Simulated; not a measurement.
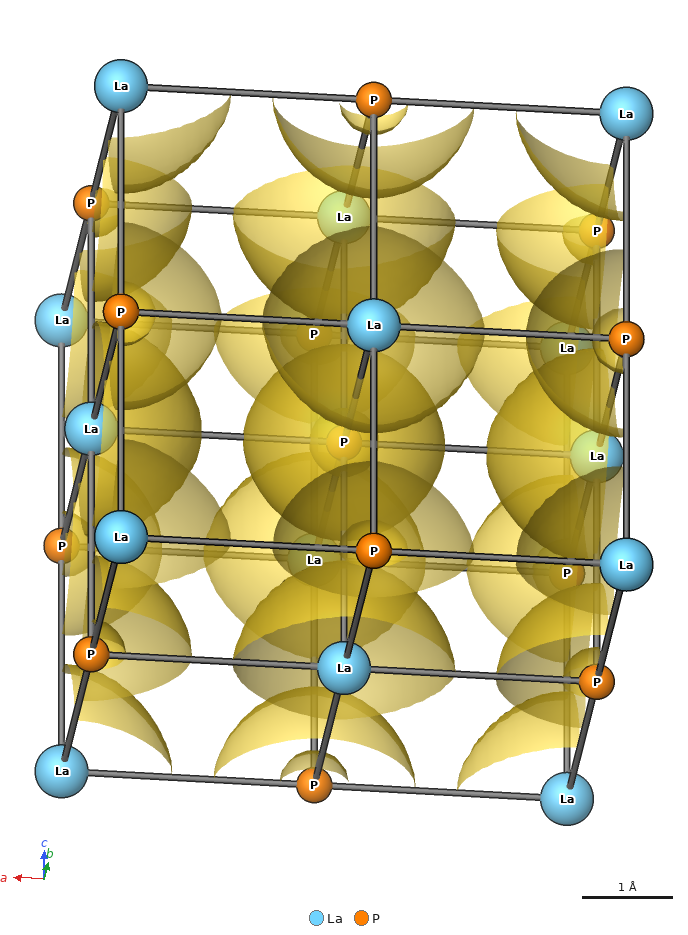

The picture shows: LaP. Isosurface of the valence charge density (pseudo) at 0.4 e/Å³ (yellow), seen at an oblique angle. Sticks mark near contacts.

Space group Fm-3m; computed pressure about 20 GPa in this cell.

These are results of an electronic-structure code, DFT, r2SCAN, PAW with the program's default frozen-core files, scalar-relativistic; relaxation of cell and atoms, not measurements.

In a PAW calculation such maps are meaningful between the atoms, not at the nuclei.

```cif
data_structure
_symmetry_space_group_name_H-M 'P 1'
_symmetry_Int_Tables_number 1
_cell_length_a 5.7067
_cell_length_b 5.7067
_cell_length_c 5.7067
_cell_angle_alpha 90.000
_cell_angle_beta 90.000
_cell_angle_gamma 90.000
_cell_volume 185.85
loop_
_atom_site_label
_atom_site_type_symbol
_atom_site_fract_x
_atom_site_fract_y
_atom_site_fract_z
_atom_site_occupancy
La1 La 0.00000 0.00000 0.00000 1
La2 La 0.50000 0.50000 0.00000 1
La3 La 0.50000 0.00000 0.50000 1
La4 La 0.00000 0.50000 0.50000 1
P1 P 0.50000 0.00000 0.00000 1
P2 P 0.00000 0.50000 0.00000 1
P3 P 0.00000 0.00000 0.50000 1
P4 P 0.50000 0.50000 0.50000 1
```

**How is the density connected at this value?**

At this value the density breaks into separate islands; it holds about 65 % of the electrons treated as valence (semicore included). It bridges none of the near contacts. It is pinched off along the sampled La–P (2.85 Å) contacts. On the grid the lowest density along these lines, outside the cores, is 0.3 e/Å³ (La–P, 2.85 Å).

**Metal or insulator at this level of theory?**

It is metallic or semimetallic at this level of theory: no gap opens.

The r2SCAN relaxation behind this (2 atoms in its input) needed 36 s on one thread of Intel Xeon 6975P-C (Granite Rapids), with a peak memory of 0.63 GiB. The command was `dft run input.yaml --threads 1 --pin off --max-ram 2560MiB --backend cpu --events-out ev --progress --plain --runs-dir out`. The host was shared, and the program was a development build.
